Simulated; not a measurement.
# Density of states of 1T-NiO₂ monolayer

1T-NiO₂ monolayer, a = 2.804 Å in the plane. Calculated with the PBEsol+U functional (a plane-wave cutoff of 420 eV and 12 × 12 × 1 k-points). An effective U acts on Ni d (6.2 eV). The curves are smoothed (Gaussian, σ = 0.16 eV). Zero is the top of the valence band.

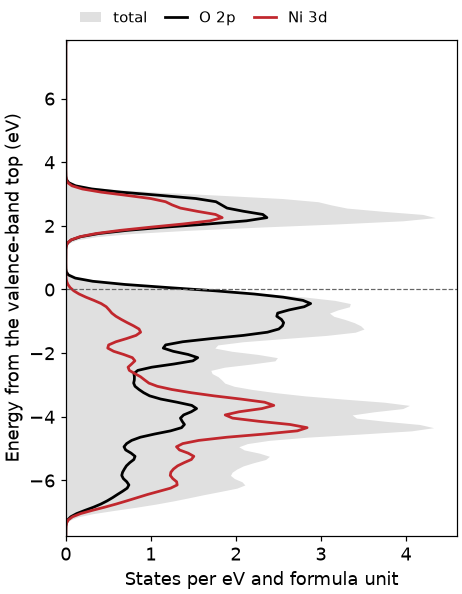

**What are the highest filled states made of?** Mostly O 2p (86 %) with Ni 3d (13 %), counted over the uppermost 1 eV.

**Where in the plot is the highest peak of filled states, and what makes it?** Near −4.3 eV; mainly Ni 3d (66 %) with O 2p (31 %).

**What are the lowest empty states made of?** A mix of O 2p (56 %) and Ni 3d (42 %), counted over 1.5 eV from the edge.

Cost of the run (SCF, states at listed k-points, fields at the nuclei and DOS, PBEsol+U, spin-polarised, NiO2, 3 atoms, k-mesh 12×12×1, cutoff 420 eV): 9.4 s of wall time on 4 threads of Intel Xeon Platinum 8259CL at 2.50GHz (Skylake/Cascade Lake), shared host.
